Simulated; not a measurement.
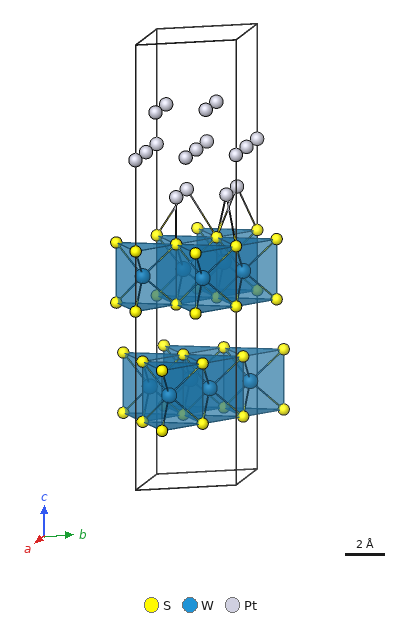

Fig. 1: The starting structure (polyhedral view of the cell of the calculation, with the vacuum cut short, seen slightly off an axis; polyhedra are completed across the faces of the cell).

## Geometry relaxation, with input and output: Pt$_{2}$WS$_{2}$ (part 1 of 4)

- system: Pt$_{2}$WS$_{2}$ (interface cell, 30 atoms in the cell)
- method: DFT PBE+D3(BJ), scalar-relativistic, plane waves, PAW, no spin polarisation

The structure derives from an entry of the Crystallography Open Database. It belongs to a series of runs on one base structure; here: film shifted by (0, 0) in the plane.

## Log
```
Engine: dft, x86_64-unknown-linux-gnu
Pseudopotentials: kind: paw
Pseudopotential: S, paw, valence charge 6, recommended cutoff 420 eV (normal), S.paw
Pseudopotential: W, paw, valence charge 14, recommended cutoff 420 eV (normal), W.paw
Pseudopotential: Pt, paw, valence charge 18, recommended cutoff 420 eV (normal), Pt.paw
Functional definition: PBE
  parameter kappa = 0.804
  parameter beta = 0.06672455060314922
  exchange = pbe_x(kappa = kappa, mu = beta*pi^2/3)
  correlation = pbe_c(beta = beta)
Crystal: 30 atoms, lattice volume = 809.797 Å³
Basis set: ecut = 420 eV, 15759 PW (Γ), exchange–correlation on 80×80×432 points (8 copies of the dense FFT grid, shifted against one another)
Bands: 224, of which v1, the nominal top of the filled ones, is band 186 counted from 1 (185 counted from 0)
Symmetry: 1 space group operations
Space group: P1 (ITA 1), of the structure as read, at distance tolerance 9.3e-5 Å
k-points: 41 of 81 (time reversal used)
Non-local potential: S, projectors of the file, l = 0: 2, l = 1: 2, l = 2: 2
Non-local potential: W, projectors of the file, l = 0: 3, l = 1: 2, l = 2: 2, l = 3: 1
Non-local potential: Pt, projectors of the file, l = 0: 3, l = 1: 2, l = 2: 2, l = 3: 1
PAW form: soft (Blöchl's): semilocal exchange-correlation on the pseudo side does not see the compensation charge
PAW one-centre angular grid: S, 110 points (default); XC on 64 Gauss nodes
PAW one-centre angular grid: W, 590 points (default); XC on 64 Gauss nodes
PAW one-centre angular grid: Pt, 590 points (default); XC on 64 Gauss nodes
Initial density: superposition of atomic densities (neutral atoms: chi_scale 0, normalization atom), corrected by the library's trained network
Initial wavefunctions: pseudopotential atomic-orbital guess
Functional: x = pbe(κ = 0.804, μ = 0.2195149727645171), c = pbe(β = 0.06672455060314922)
SCF iter   1: F=—  HF=-223435.102909 eV  |F-HF|=—  |Δ(HF+E_count)|=         —  Δρ=8.77e-3  dr2=2.70e0  ethr=1.77e-3  p=-0.096 e·Å  D=-2.14e-2 V/Å  ΔV_dip=0.67 eV  dr2_dipole=1.37e-2  V_vac-E_F(+/−)=5.35/4.68 eV  ⟨swp⟩=7.3  Hψ=40675  notcnv=0  defer=86
efield: sawtooth ramp at fractional position 0.9800 (placed from the atoms, in the widest stretch of the axis that holds none; the zero of the levels goes with the place), width 0.0400; the density the first Hamiltonian is built on has a dipole p = -0.096 e·Å; the dipole correction subtracts the counter field D = -2.14e-2 V/Å, which shifts the + side's vacuum level by +0.67 eV against the − side's; the planar-averaged density in the ramp window peaks in size at 4.7e-5 e/Å³
preconditioner: auto → LDOS  [metal: Δε(μ)=0.003 eV  Ē_g=7.187 eV  σ=0.100 eV  W_gap=0.02  n_scr=178 (ndim 8)  ℏωp=19.7 eV  f_vac=0.379  D(μ)=25.52/eV (n_scr^D=178)  β→1.0]
SCF iter   2: F=—  HF=-223435.431759 eV  |F-HF|=—  |Δ(HF+E_count)|=   3.29e-1  Δρ=8.74e-3  dr2=4.46e0  ethr=7.26e-4  p=0.032 e·Å  D=7.25e-3 V/Å  ΔV_dip=-0.23 eV  dr2_dipole=1.78e0  V_vac-E_F(+/−)=5.81/6.04 eV  ⟨swp⟩=2.3  Hψ=13114  notcnv=0  defer=1103  recentre
SCF iter   3: F=—  HF=-223435.035633 eV  |F-HF|=—  |Δ(HF+E_count)|=   3.96e-1  Δρ=4.84e-3  dr2=1.08e0  ethr=7.26e-4  p=-0.106 e·Å  D=-2.37e-2 V/Å  ΔV_dip=0.74 eV  dr2_dipole=9.66e-3  V_vac-E_F(+/−)=5.56/4.82 eV  ⟨swp⟩=2.9  Hψ=21649  notcnv=0  defer=464
SCF iter   4: F=—  HF=-223435.009812 eV  |F-HF|=—  |Δ(HF+E_count)|=   2.58e-2  Δρ=2.16e-3  dr2=2.58e-1  ethr=2.91e-4  p=-0.113 e·Å  D=-2.52e-2 V/Å  ΔV_dip=0.79 eV  dr2_dipole=2.18e-3  V_vac-E_F(+/−)=5.77/4.98 eV  ⟨swp⟩=2.0  Hψ=11120  notcnv=0  defer=366
SCF iter   5: F=—  HF=-223435.004593 eV  |F-HF|=—  |Δ(HF+E_count)|=   5.22e-3  Δρ=2.01e-3  dr2=1.61e-1  ethr=6.93e-5  p=-0.132 e·Å  D=-2.96e-2 V/Å  ΔV_dip=0.92 eV  dr2_dipole=1.40e-3  V_vac-E_F(+/−)=5.82/4.90 eV  ⟨swp⟩=3.0  Hψ=15796  notcnv=0  defer=403
SCF iter   6: F=—  HF=-223434.991230 eV  |F-HF|=—  |Δ(HF+E_count)|=   1.34e-2  Δρ=1.30e-3  dr2=2.93e-2  ethr=4.34e-5  p=-0.107 e·Å  D=-2.39e-2 V/Å  ΔV_dip=0.75 eV  dr2_dipole=3.64e-3  V_vac-E_F(+/−)=5.84/5.09 eV  ⟨swp⟩=2.1  Hψ=12545  notcnv=0  defer=666
SCF iter   7: F=—  HF=-223434.989741 eV  |F-HF|=—  |Δ(HF+E_count)|=   1.49e-3  Δρ=8.65e-4  dr2=1.10e-2  ethr=7.88e-6  p=-0.114 e·Å  D=-2.54e-2 V/Å  ΔV_dip=0.79 eV  dr2_dipole=1.52e-3  V_vac-E_F(+/−)=5.84/5.05 eV  ⟨swp⟩=2.0  Hψ=11568  notcnv=0  defer=666
SCF iter   8: F=—  HF=-223434.991562 eV  |F-HF|=—  |Δ(HF+E_count)|=   1.82e-3  Δρ=3.54e-4  dr2=2.81e-3  ethr=2.95e-6  p=-0.109 e·Å  D=-2.45e-2 V/Å  ΔV_dip=0.77 eV  dr2_dipole=1.18e-3  V_vac-E_F(+/−)=5.83/5.06 eV  ⟨swp⟩=1.9  Hψ=8462  notcnv=0  defer=668
SCF iter   9: F=—  HF=-223434.991681 eV  |F-HF|=—  |Δ(HF+E_count)|=   1.19e-4  Δρ=1.44e-4  dr2=7.41e-4  ethr=7.54e-7  p=-0.108 e·Å  D=-2.42e-2 V/Å  ΔV_dip=0.76 eV  dr2_dipole=3.24e-4  V_vac-E_F(+/−)=5.81/5.06 eV  ⟨swp⟩=2.0  Hψ=11403  notcnv=0  defer=666
SCF iter  10: F=—  HF=-223434.991657 eV  |F-HF|=—  |Δ(HF+E_count)|=   2.38e-5  Δρ=8.83e-5  dr2=2.06e-4  ethr=1.99e-7  p=-0.111 e·Å  D=-2.47e-2 V/Å  ΔV_dip=0.77 eV  dr2_dipole=6.28e-6  V_vac-E_F(+/−)=5.81/5.04 eV  ⟨swp⟩=2.0  Hψ=11834  notcnv=0  defer=655
SCF iter  11: F=—  HF=-223434.991672 eV  |F-HF|=—  |Δ(HF+E_count)|=   1.47e-5  Δρ=8.39e-5  dr2=1.66e-4  ethr=5.55e-8  p=-0.110 e·Å  D=-2.46e-2 V/Å  ΔV_dip=0.77 eV  dr2_dipole=1.41e-5  V_vac-E_F(+/−)=5.81/5.04 eV  ⟨swp⟩=2.2  Hψ=12504  notcnv=0  defer=638
SCF iter  12: F=—  HF=-223434.991657 eV  |F-HF|=—  |Δ(HF+E_count)|=   1.53e-5  Δρ=3.65e-5  dr2=2.32e-5  ethr=4.45e-8  p=-0.110 e·Å  D=-2.47e-2 V/Å  ΔV_dip=0.77 eV  dr2_dipole=2.64e-6  V_vac-E_F(+/−)=5.81/5.04 eV  ⟨swp⟩=2.3  Hψ=12195  notcnv=0  defer=630
SCF iter  13: F=-223434.991649 eV  HF=-223434.991657 eV  |F-HF|=7.67e-6  |Δ(HF+E_count)|=   2.43e-7  Δρ=2.37e-5  dr2=1.07e-5  ethr=6.05e-9  p=-0.111 e·Å  D=-2.48e-2 V/Å  ΔV_dip=0.77 eV  dr2_dipole=9.81e-7  V_vac-E_F(+/−)=5.81/5.04 eV  ⟨swp⟩=22.7  Hψ=98900  notcnv=0
SCF 1 converged in 13 iterations: F = -223434.991649 eV  dr2 = 1.07e-5
  Residual-converged pass: ⟨swp⟩=1.1  Hψ=9351  notcnv=0  max |occ|·‖R‖ = 7.1e-9 eV (tolerance 1.0e-8 eV)  dr2=1.07e-5  dr2_onsite=1.86e-7  max |Δocc| = 3.9e-11
  greatest PAW one-centre occupation: 1.000 electrons in one spin orbital (limit 2), on the Pt atom at site 18 (counted from 0), in its partial waves of l = 0
relax step   1: F+E_penalty+E_count = -223434.99164909 eV  Δ(F+E_penalty+E_count) = +0.000e0 eV  max|allowed force component| = 1.106e0 eV/Å  Δτ_max = 0.0000 Å  (13 SCF iters, dr2 threshold 2.25e-5 eV, accepted)
Initial density: handed on by an earlier stage of this run
Initial wavefunctions: those handed on with the density
iter 1 solved again at ethr=1.29e-4 eV; its pass at ethr=3.10e-3 eV (dr2=4.79e-1 eV) is discarded
SCF iter   1: F=—  HF=-223435.136642 eV  |F-HF|=—  |Δ(HF+E_count)|=         —  Δρ=1.11e-2  dr2=4.72e-1  ethr=1.29e-4  p=-0.111 e·Å  D=-2.48e-2 V/Å  ΔV_dip=0.77 eV  dr2_dipole=1.87e-3  V_vac-E_F(+/−)=5.87/5.10 eV  ⟨swp⟩=2.0  Hψ=33416  notcnv=0  defer=1026
efield: sawtooth ramp at fractional position 0.9800 (handed on by an earlier solve), width 0.0400; the density the first Hamiltonian is built on has a dipole p = -0.111 e·Å; the dipole correction subtracts the counter field D = -2.48e-2 V/Å, which shifts the + side's vacuum level by +0.77 eV against the − side's; the planar-averaged density in the ramp window peaks in size at 3.8e-6 e/Å³
preconditioner: auto → LDOS  [metal: Δε(μ)=0.004 eV  Ē_g=7.209 eV  σ=0.100 eV  W_gap=0.02  n_scr=178 (ndim 8)  ℏωp=19.7 eV  f_vac=0.374  D(μ)=24.37/eV (n_scr^D=166)  β→1.0]
SCF iter   2: F=—  HF=-223435.131441 eV  |F-HF|=—  |Δ(HF+E_count)|=   5.20e-3  Δρ=4.89e-3  dr2=5.13e-1  ethr=1.27e-4  p=-0.068 e·Å  D=-1.52e-2 V/Å  ΔV_dip=0.47 eV  dr2_dipole=1.59e-1  V_vac-E_F(+/−)=5.75/5.27 eV  ⟨swp⟩=2.5  Hψ=16026  notcnv=0  defer=1026
SCF iter   3: F=—  HF=-223435.055466 eV  |F-HF|=—  |Δ(HF+E_count)|=   7.60e-2  Δρ=2.10e-3  dr2=2.16e-1  ethr=1.27e-4  p=-0.148 e·Å  D=-3.30e-2 V/Å  ΔV_dip=1.03 eV  dr2_dipole=5.41e-3  V_vac-E_F(+/−)=5.89/4.86 eV  ⟨swp⟩=2.3  Hψ=14603  notcnv=0  defer=1026
SCF iter   4: F=—  HF=-223435.090824 eV  |F-HF|=—  |Δ(HF+E_count)|=   3.54e-2  Δρ=2.62e-3  dr2=4.96e-1  ethr=5.80e-5  p=-0.044 e·Å  D=-9.92e-3 V/Å  ΔV_dip=0.31 eV  dr2_dipole=1.08e-1  V_vac-E_F(+/−)=5.88/5.57 eV  ⟨swp⟩=2.7  Hψ=15188  notcnv=0  defer=1124  recentre
SCF iter   5: F=—  HF=-223435.036972 eV  |F-HF|=—  |Δ(HF+E_count)|=   5.39e-2  Δρ=7.98e-4  dr2=5.27e-2  ethr=5.80e-5  p=-0.123 e·Å  D=-2.74e-2 V/Å  ΔV_dip=0.86 eV  dr2_dipole=1.18e-4  V_vac-E_F(+/−)=5.87/5.02 eV  ⟨swp⟩=2.3  Hψ=13018  notcnv=0  defer=1124
SCF iter   6: F=—  HF=-223435.035940 eV  |F-HF|=—  |Δ(HF+E_count)|=   1.03e-3  Δρ=5.19e-4  dr2=1.02e-2  ethr=1.42e-5  p=-0.110 e·Å  D=-2.46e-2 V/Å  ΔV_dip=0.77 eV  dr2_dipole=2.78e-3  V_vac-E_F(+/−)=5.87/5.11 eV  ⟨swp⟩=2.0  Hψ=11922  notcnv=0  defer=1042
SCF iter   7: F=—  HF=-223435.035437 eV  |F-HF|=—  |Δ(HF+E_count)|=   5.03e-4  Δρ=3.98e-4  dr2=3.30e-3  ethr=2.75e-6  p=-0.111 e·Å  D=-2.48e-2 V/Å  ΔV_dip=0.78 eV  dr2_dipole=7.28e-4  V_vac-E_F(+/−)=5.88/5.10 eV  ⟨swp⟩=2.1  Hψ=12641  notcnv=0  defer=1036
SCF iter   8: F=—  HF=-223435.035329 eV  |F-HF|=—  |Δ(HF+E_count)|=   1.08e-4  Δρ=1.97e-4  dr2=5.89e-4  ethr=8.88e-7  p=-0.113 e·Å  D=-2.52e-2 V/Å  ΔV_dip=0.79 eV  dr2_dipole=3.42e-5  V_vac-E_F(+/−)=5.87/5.08 eV  ⟨swp⟩=1.7  Hψ=9158  notcnv=0  defer=1036
SCF iter   9: F=—  HF=-223435.035328 eV  |F-HF|=—  |Δ(HF+E_count)|=   8.57e-7  Δρ=9.25e-5  dr2=1.94e-4  ethr=1.58e-7  p=-0.113 e·Å  D=-2.52e-2 V/Å  ΔV_dip=0.79 eV  dr2_dipole=4.40e-7  V_vac-E_F(+/−)=5.87/5.09 eV  ⟨swp⟩=2.1  Hψ=11505  notcnv=0  defer=1036
SCF iter  10: F=—  HF=-223435.035334 eV  |F-HF|=—  |Δ(HF+E_count)|=   6.76e-6  Δρ=8.61e-5  dr2=1.75e-4  ethr=5.22e-8  p=-0.113 e·Å  D=-2.52e-2 V/Å  ΔV_dip=0.79 eV  dr2_dipole=2.01e-7  V_vac-E_F(+/−)=5.87/5.09 eV  ⟨swp⟩=2.1  Hψ=11967  notcnv=0  defer=1036
SCF iter  11: F=-223435.035289 eV  HF=-223435.035322 eV  |F-HF|=3.30e-5  |Δ(HF+E_count)|=   1.21e-5  Δρ=4.32e-5  dr2=4.16e-5  ethr=2.06e-8  p=-0.113 e·Å  D=-2.51e-2 V/Å  ΔV_dip=0.79 eV  dr2_dipole=1.29e-8  V_vac-E_F(+/−)=5.87/5.09 eV  ⟨swp⟩=21.7  Hψ=99741  notcnv=0
SCF 2 converged in 11 iterations: F = -223435.035289 eV  dr2 = 4.16e-5
[... from here on the iterations of each SCF are left out, up to the last one ...]
relax step   2: F+E_penalty+E_count = -223435.03528936 eV  Δ(F+E_penalty+E_count) = -4.364e-2 eV  max|allowed force component| = 3.402e-1 eV/Å  Δτ_max = 0.1666 Å  (11 SCF iters, dr2 threshold 7.65e-5 eV, accepted)
efield: sawtooth ramp at fractional position 0.9800 (handed on by an earlier solve), width 0.0400; the density the first Hamiltonian is built on has a dipole p = -0.113 e·Å; the dipole correction subtracts the counter field D = -2.51e-2 V/Å, which shifts the + side's vacuum level by +0.79 eV against the − side's; the planar-averaged density in the ramp window peaks in size at 2.5e-6 e/Å³
preconditioner: auto → LDOS  [metal: Δε(μ)=0.001 eV  Ē_g=7.248 eV  σ=0.100 eV  W_gap=0.01  n_scr=178 (ndim 8)  ℏωp=19.7 eV  f_vac=0.375  D(μ)=24.70/eV (n_scr^D=166)  β→1.0]
SCF 3 converged in 11 iterations: F = -223435.094237 eV  dr2 = 3.57e-6
relax step   3: F+E_penalty+E_count = -223435.09423680 eV  Δ(F+E_penalty+E_count) = -5.895e-2 eV  max|allowed force component| = 1.525e-1 eV/Å  Δτ_max = 0.0822 Å  (11 SCF iters, dr2 threshold 7.23e-6 eV, accepted)
efield: sawtooth ramp at fractional position 0.9800 (handed on by an earlier solve), width 0.0400; the density the first Hamiltonian is built on has a dipole p = -0.114 e·Å; the dipole correction subtracts the counter field D = -2.56e-2 V/Å, which shifts the + side's vacuum level by +0.80 eV against the − side's; the planar-averaged density in the ramp window peaks in size at 9.6e-7 e/Å³
preconditioner: auto → LDOS  [metal: Δε(μ)=0.003 eV  Ē_g=7.242 eV  σ=0.100 eV  W_gap=0.02  n_scr=178 (ndim 8)  ℏωp=19.7 eV  f_vac=0.375  D(μ)=24.32/eV (n_scr^D=154)  β→1.0]
SCF 4 converged in 11 iterations: F = -223435.097715 eV  dr2 = 2.02e-6
  greatest PAW one-centre occupation: 1.000 electrons in one spin orbital (limit 2), on the Pt atom at site 25 (counted from 0), in its partial waves of l = 0
relax step   4: F+E_penalty+E_count = -223435.09771528 eV  Δ(F+E_penalty+E_count) = -3.478e-3 eV  max|allowed force component| = 6.697e-2 eV/Å  Δτ_max = 0.0299 Å  (11 SCF iters, dr2 threshold 2.20e-6 eV, accepted)
SCF iter   1: F=—  HF=-223435.101023 eV  |F-HF|=—  |Δ(HF+E_count)|=         —  Δρ=1.53e-3  dr2=1.27e-2  ethr=2.07e-5  p=-0.115 e·Å  D=-2.58e-2 V/Å  ΔV_dip=0.81 eV  dr2_dipole=6.49e-4  V_vac-E_F(+/−)=5.85/5.04 eV  ⟨swp⟩=2.3  Hψ=16803  notcnv=0  defer=1120
efield: sawtooth ramp at fractional position 0.9800 (handed on by an earlier solve), width 0.0400; the density the first Hamiltonian is built on has a dipole p = -0.115 e·Å; the dipole correction subtracts the counter field D = -2.58e-2 V/Å, which shifts the + side's vacuum level by +0.81 eV against the − side's; the planar-averaged density in the ramp window peaks in size at 6.8e-7 e/Å³
preconditioner: auto → LDOS  [metal: Δε(μ)=0.002 eV  Ē_g=7.240 eV  σ=0.100 eV  W_gap=0.01  n_scr=178 (ndim 8)  ℏωp=19.7 eV  f_vac=0.376  D(μ)=24.36/eV (n_scr^D=166)  β→1.0]
SCF iter   2: F=—  HF=-223435.101481 eV  |F-HF|=—  |Δ(HF+E_count)|=   4.59e-4  Δρ=7.61e-4  dr2=1.93e-2  ethr=3.40e-6  p=-0.128 e·Å  D=-2.87e-2 V/Å  ΔV_dip=0.90 eV  dr2_dipole=4.95e-3  V_vac-E_F(+/−)=5.85/4.95 eV  ⟨swp⟩=2.4  Hψ=17973  notcnv=0  defer=1121
SCF iter   3: F=—  HF=-223435.104759 eV  |F-HF|=—  |Δ(HF+E_count)|=   3.28e-3  Δρ=8.17e-4  dr2=5.94e-2  ethr=3.40e-6  p=-0.092 e·Å  D=-2.06e-2 V/Å  ΔV_dip=0.64 eV  dr2_dipole=7.62e-3  V_vac-E_F(+/−)=5.84/5.20 eV  ⟨swp⟩=3.0  Hψ=15834  notcnv=0  defer=1121  recentre
SCF iter   4: F=—  HF=-223435.098689 eV  |F-HF|=—  |Δ(HF+E_count)|=   6.07e-3  Δρ=2.72e-4  dr2=1.53e-3  ethr=3.40e-6  p=-0.117 e·Å  D=-2.61e-2 V/Å  ΔV_dip=0.82 eV  dr2_dipole=8.98e-5  V_vac-E_F(+/−)=5.84/5.03 eV  ⟨swp⟩=2.3  Hψ=12912  notcnv=0  defer=1121
SCF iter   5: F=—  HF=-223435.098589 eV  |F-HF|=—  |Δ(HF+E_count)|=   1.00e-4  Δρ=1.35e-4  dr2=3.26e-4  ethr=4.11e-7  p=-0.114 e·Å  D=-2.55e-2 V/Å  ΔV_dip=0.80 eV  dr2_dipole=1.42e-6  V_vac-E_F(+/−)=5.84/5.05 eV  ⟨swp⟩=2.5  Hψ=12596  notcnv=0  defer=1118
SCF iter   6: F=—  HF=-223435.098601 eV  |F-HF|=—  |Δ(HF+E_count)|=   1.29e-5  Δρ=1.09e-4  dr2=2.44e-4  ethr=8.78e-8  p=-0.115 e·Å  D=-2.56e-2 V/Å  ΔV_dip=0.80 eV  dr2_dipole=1.54e-6  V_vac-E_F(+/−)=5.84/5.04 eV  ⟨swp⟩=2.7  Hψ=13739  notcnv=0  defer=1118
SCF iter   7: F=—  HF=-223435.098580 eV  |F-HF|=—  |Δ(HF+E_count)|=   2.14e-5  Δρ=5.73e-5  dr2=5.19e-5  ethr=6.57e-8  p=-0.115 e·Å  D=-2.56e-2 V/Å  ΔV_dip=0.80 eV  dr2_dipole=3.52e-7  V_vac-E_F(+/−)=5.84/5.04 eV  ⟨swp⟩=2.3  Hψ=12004  notcnv=0  defer=1118
SCF iter   8: F=—  HF=-223435.100064 eV  |F-HF|=—  |Δ(HF+E_count)|=   1.48e-3  Δρ=3.00e-5  dr2=1.35e-5  ethr=1.39e-8  p=-0.115 e·Å  D=-2.56e-2 V/Å  ΔV_dip=0.80 eV  dr2_dipole=1.33e-7  V_vac-E_F(+/−)=5.84/5.04 eV  ⟨swp⟩=2.3  Hψ=11863  notcnv=0  defer=1117
SCF iter   9: F=—  HF=-223435.100065 eV  |F-HF|=—  |Δ(HF+E_count)|=   8.15e-7  Δρ=1.84e-5  dr2=5.68e-6  ethr=3.63e-9  p=-0.115 e·Å  D=-2.56e-2 V/Å  ΔV_dip=0.80 eV  dr2_dipole=1.02e-7  V_vac-E_F(+/−)=5.84/5.04 eV  ⟨swp⟩=2.1  Hψ=12104  notcnv=0  defer=1117
SCF iter  10: F=—  HF=-223435.100065 eV  |F-HF|=—  |Δ(HF+E_count)|=   4.07e-7  Δρ=1.12e-5  dr2=2.25e-6  ethr=1.53e-9  p=-0.115 e·Å  D=-2.56e-2 V/Å  ΔV_dip=0.80 eV  dr2_dipole=1.31e-8  V_vac-E_F(+/−)=5.84/5.04 eV  ⟨swp⟩=2.2  Hψ=11594  notcnv=0  defer=1117
SCF iter  11: F=—  HF=-223435.100065 eV  |F-HF|=—  |Δ(HF+E_count)|=   2.92e-7  Δρ=6.49e-6  dr2=9.13e-7  ethr=6.05e-10  p=-0.115 e·Å  D=-2.56e-2 V/Å  ΔV_dip=0.80 eV  dr2_dipole=6.85e-9  V_vac-E_F(+/−)=5.84/5.04 eV  ⟨swp⟩=2.0  Hψ=9677  notcnv=0  defer=1117
SCF iter  12: F=—  HF=-223435.100066 eV  |F-HF|=—  |Δ(HF+E_count)|=   1.91e-7  Δρ=4.09e-6  dr2=3.75e-7  ethr=2.46e-10  p=-0.115 e·Å  D=-2.56e-2 V/Å  ΔV_dip=0.80 eV  dr2_dipole=7.17e-9  V_vac-E_F(+/−)=5.84/5.04 eV  ⟨swp⟩=2.0  Hψ=11517  notcnv=0  defer=1117
SCF iter  13: F=—  HF=-223435.100066 eV  |F-HF|=—  |Δ(HF+E_count)|=   6.88e-8  Δρ=3.15e-6  dr2=2.29e-7  ethr=1.01e-10  p=-0.115 e·Å  D=-2.56e-2 V/Å  ΔV_dip=0.80 eV  dr2_dipole=1.93e-8  V_vac-E_F(+/−)=5.84/5.04 eV  ⟨swp⟩=2.5  Hψ=11635  notcnv=0  defer=1117
SCF iter  14: F=-223435.100066 eV  HF=-223435.100066 eV  |F-HF|=1.98e-9  |Δ(HF+E_count)|=   6.46e-8  Δρ=1.60e-6  dr2=4.85e-8  ethr=2.69e-11  p=-0.115 e·Å  D=-2.56e-2 V/Å  ΔV_dip=0.80 eV  dr2_dipole=5.62e-12  V_vac-E_F(+/−)=5.84/5.04 eV  ⟨swp⟩=17.0  Hψ=77793  notcnv=0
SCF 5 converged in 14 iterations: F = -223435.100066 eV  dr2 = 4.85e-8
relax step   5: F+E_penalty+E_count = -223435.10006570 eV  Δ(F+E_penalty+E_count) = -2.350e-3 eV  max|allowed force component| = 1.075e-2 eV/Å  Δτ_max = 0.0237 Å  (14 SCF iters, accepted)
```

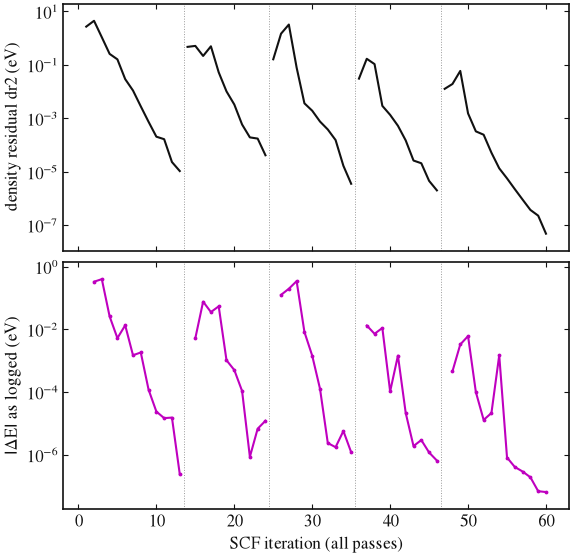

Fig. 2: Convergence of the self-consistent field: density residual dr2 and size of the energy change against the SCF iteration. The dotted lines part the SCF passes of the relaxation: geometry steps, rejected trials and re-solves on a re-selected basis. The 5 passes take 11 to 14 iterations each, 60 in all.

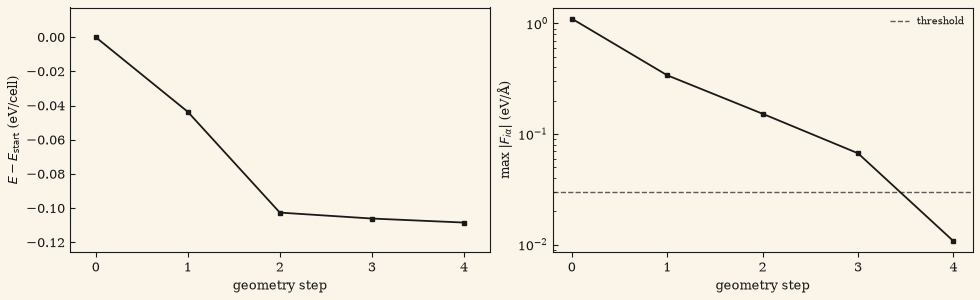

Fig. 3: Progress of the relaxation, step by step (the first geometry is step 0 here and step 1 in the log).

The PBE+D3(BJ) relaxation behind this (30 atoms in its input) took 6.5 min of wall time on 8 threads of AMD EPYC 9R45 (Zen 5), with a peak memory of 9.5 GiB. The command was `dft run input.yaml --threads 8 --pin off --max-ram 20480MiB --backend cpu --events-out ev --progress --plain --runs-dir out`. The host was shared, and the program was a development build.
